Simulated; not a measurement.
# Y2MnNiO6: a mean-field model with two kinds of site, by hand

Y2MnNiO6 holds two kinds of magnetic site. Work out the mean-field ordering temperature by hand from the computed couplings, and check the program's value.

Calculated with an electronic-structure code; PBEsol with U = 4 eV on Mn d and U = 6 eV on Ni d; plane-wave spin-polarised DFT, collinear, default PAW files, exchange couplings from one run's states.

**What experiment says.**

For Y2NiMnO6, monoclinic cation-ordered double perovskite (polycrystalline, solid-state synthesis), “Ferromagnetism and the Effect of Free Charge Carriers on Electric Polarization in Y2NiMnO6 Double Perovskite” (2016, arxiv:1609.04511) gives, by SQUID magnetometry at 200 Oe: ordering temperature (ferromagnetic Curie temperature from dM/dT) 81 K [taken from the derivative of magnetization in a 200 Oe field].

In doubt: couplings from runs with rigid moments are approximate, which bears on exchange couplings and what follows from them.

### 1. The starting structure

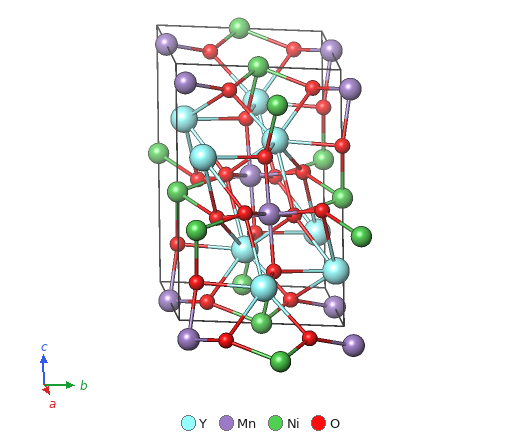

The cell as given, slightly off an axis (yttrium teal, manganese light purple, nickel green, oxygen red). 2×1×1 cells are drawn. Some periodic images of atoms are drawn too.

### 2. The couplings

input.yaml

```yaml
crystal:
  lattice:
    - [5.2799065752, 0.0, 0.0]
    - [0.0, 5.599818, 0.0]
    - [-5.226166174, 0.0, 7.5792624705]
  atoms:
    - { symbol: "Y", position: [0.229614, 0.929282, 0.248714] }
    - { symbol: "Y", position: [0.770386, 0.429282, 0.251286] }
    - { symbol: "Y", position: [0.770386, 0.070718, 0.751286] }
    - { symbol: "Y", position: [0.229614, 0.570718, 0.748714] }
    - { symbol: Mn, position: [0.5, 0.5, 0.5], spin: 2.9 }
    - { symbol: Mn, position: [0.5, 0.0, 0.0], spin: 2.9 }
    - { symbol: Ni, position: [0.0, 0.5, 0.0], spin: 1.6 }
    - { symbol: Ni, position: [0.0, 0.0, 0.5], spin: 1.6 }
    - { symbol: O, position: [0.149474, 0.688055, 0.447455] }
    - { symbol: O, position: [0.850526, 0.188055, 0.052545] }
    - { symbol: O, position: [0.850526, 0.311945, 0.552545] }
    - { symbol: O, position: [0.149474, 0.811945, 0.947455] }
    - { symbol: O, position: [0.74106, 0.707259, 0.057522] }
    - { symbol: O, position: [0.25894, 0.207259, 0.442478] }
    - { symbol: O, position: [0.25894, 0.292741, 0.942478] }
    - { symbol: O, position: [0.74106, 0.792741, 0.557522] }
    - { symbol: O, position: [0.365692, 0.962765, 0.75762] }
    - { symbol: O, position: [0.634308, 0.462765, 0.74238] }
    - { symbol: O, position: [0.634308, 0.037235, 0.24238] }
    - { symbol: O, position: [0.365692, 0.537235, 0.25762] }
magnetization:
  spin_polarized: true
kpoints:
  mp_grid: { grid: [6, 4, 4] }
  band_path:
    path:
      - [0.0, 0.0, 0.0]
      - [0.5, 0.0, 0.0]
      - [0.5, 0.5, 0.0]
      - [0.0, 0.0, 0.0]
      - [0.0, 0.0, 0.5]
      - [0.5, 0.5, 0.5]
      - [0.0, 0.5, 0.0]
    npoints: 11
hamiltonian:
  xc: pbesol
  hubbard:
    sites:
      - { species: Mn, l: d, u_eff: 4.0, starting_ns: occupation_matrices }
      - { species: Ni, l: d, u_eff: 6.0, starting_ns: occupation_matrices }
    projectors: ortho-atomic
scf:
  occupations: { method: fermi_dirac, width: 0.05 }
  lower_state_search: "off"
output:
  write_bands: true
  eigenstates:
    nscf_kmesh: { grid: [8, 6, 4] }
    top_band: c136
    exchange_couplings: { magnetic: [{ species: Mn }, { species: Ni }] }
checkpoint:
  read: ground.run
```

Command:

```bash
> dft run input.yaml --threads 32 --pin off --max-ram 92160MiB --backend cuda --events-out ev --progress --plain --runs-dir out --max-vram 78GiB
```

Numbers of over 12 decimals in the logs are rounded to 6 here.

What it wrote:

```text
Warning: checkpoint.read: this deck types DFT+U occupations (hamiltonian.hubbard.sites[].starting_ns) that are not shown to be those of the saved run. The run lays them and its moments on the saved charge alone, without the saved matrices and orbitals. Where it can, it adopts starting moments for atoms that the deck gives none. It can end on another state than the saved one. A deck that types no starting_ns takes the saved state as far as its other differences allow
[...]
k-point 41 ↓: bands = ["-90.8391", "-90.8391", "-66.9637", "-66.9637", "-51.4206", "-51.4206", "-51.4091", "-51.4091", "-51.3722", "-51.3722", "-35.8858", "-35.8858", "-35.8454", "-35.8454", "-35.8284", "-35.8284", "-29.5307", "-29.5307", "-29.5199", "-29.5199", "-10.3509", "-10.3509", "-10.1729", "-10.1729", "-9.9888", "-9.9888", "-9.6257", "-9.6257", "-9.5832", "-9.5832", "-9.5558", "-9.5558", "-6.0222", "-6.0222 [...]
Occupation matrices written to <dir>
[key lines of the parts left out:]
SCF converged after 16 iterations
```

Elapsed: 67 s, on 1 × NVIDIA GB200 with 32 threads of Arm Neoverse V2, shared host; peak memory 6.3 GiB.

This run about the ferromagnetic state, at constrained moments, gave the couplings below, with E = −Σ J_ij e_i·e_j over ordered pairs of unit vectors. The magnetic atoms fall into two kinds: Mn(A) (Mn5 and Mn6) and Ni(B) (Ni7 and Ni8). For one atom of each kind the table lists the shells whose term z × |J| reaches 10 % of the larger total from either end (a cut chosen so that the result stays within 4 % of the full sum); s is +1 for parallel and −1 for opposed moments in this state.

| from | to | distance (Å) | z | s | J (meV) | z s J (meV) |
| --- | --- | --- | --- | --- | --- | --- |
| Mn(A) | Ni(B) | 3.79 | 2 | +1 | 5.86 | 11.7 |
| Mn(A) | Ni(B) | 3.85 | 2 | +1 | 6.9 | 13.8 |
| Mn(A) | Ni(B) | 3.85 | 2 | +1 | 6.18 | 12.4 |
| Ni(B) | Mn(A) | 3.79 | 2 | +1 | 5.86 | 11.7 |
| Ni(B) | Mn(A) | 3.85 | 2 | +1 | 6.18 | 12.4 |
| Ni(B) | Mn(A) | 3.85 | 2 | +1 | 6.9 | 13.8 |

### 3. The molecular fields

Let m_A and m_B be the thermal means along each atom's own direction. Each pair counts twice, so an atom of kind a feels h_a = 2 Σ_b M_ab m_b, with M_ab the sum of z s J from a to the atoms of kind b. For classical unit spins m_a ≈ h_a/(3 k_BT) near the transition, so order sets in where k_BT = (2/3) λ, with λ the largest eigenvalue of M.

| M (meV) | to Mn(A) | to Ni(B) |
| --- | --- | --- |
| from Mn(A) | 0 | 37.88 |
| from Ni(B) | 37.88 | 0 |

λ = (M_AA + M_BB)/2 + √[((M_AA − M_BB)/2)² + M_AB M_BA] = 0 + √[(0)² + 1435] = 37.9 meV, so T = 2 × 37.88 / (3 × 0.08617) = 293 K. The program, with all shells, gives 284 K.

### 4. Results

```json
{
 "largest eigenvalue of M": "37.9 meV",
 "mean-field temperature by hand": "293 K",
 "mean-field temperature of the program": "284 K"
}
```

The 2 × 2 matrix gives a mean-field temperature of 293 K, 3.3 % from the program's value. The eigenvector has m_B/m_A = 1.00: just below the transition both kinds order alike. With fluctuations the other estimates are 180 K by Tyablikov. Possible causes of the miss against experiment: the U used is a customary value (see the range over U); the cell is not a measured one.

What this leaves open: The temperatures are classical; quantum spins would order higher and widen every miss. In sibling runs with other settings (the kind of rotation, the Hubbard U, the functional and Hund's J; 2 of 7 at rigid moments) the mean-field temperature, where this order stays the lowest by its couplings, runs from 192 to 352 K; it is not, or not firmly, in 1 (U = 0). This exercise is set only for crystals whose listed pairs give the program's mean-field value within 4 %, so that agreement is no test of the method. Temperatures are for classical spins of fixed length. The cell is a computed entry of a database, at its computed volume; whether it is the phase that this substance takes at low temperature was not checked, so the results belong to this structure alone. The program's own search for lower states was off in the run that this rests on.

Comparison with the measured values:

```
                quantity  measured  mean field, by hand       Tyablikov
ordering temperature (K)        81       293 (+261.8 %)  180 (+121.8 %)
```

Measured values from arxiv:1609.04511 (2016).

Verdict: For the ordering temperature, of the levels listed nearest comes Tyablikov (+121.8 %) and farthest mean field, by hand (+261.8 %). No cell relaxation is part of this session.

[Logs and program files are shortened in this print: banners, set-up blocks, solver, clock and traceback lines can be left out without a mark of their own.]

[Logs are printed without paths, hosts, clocks, repeated set-up lines and the standing remarks that a program may print on its own settings, such as how far it seeks lower states.]

[Hosts, paths, dates, database ids (printed as entryN), source tags and the programs' standing remarks are cut or masked in the printed files.]

[Where a cell is said to come from a database of computed structures, the database is the Materials Project.]
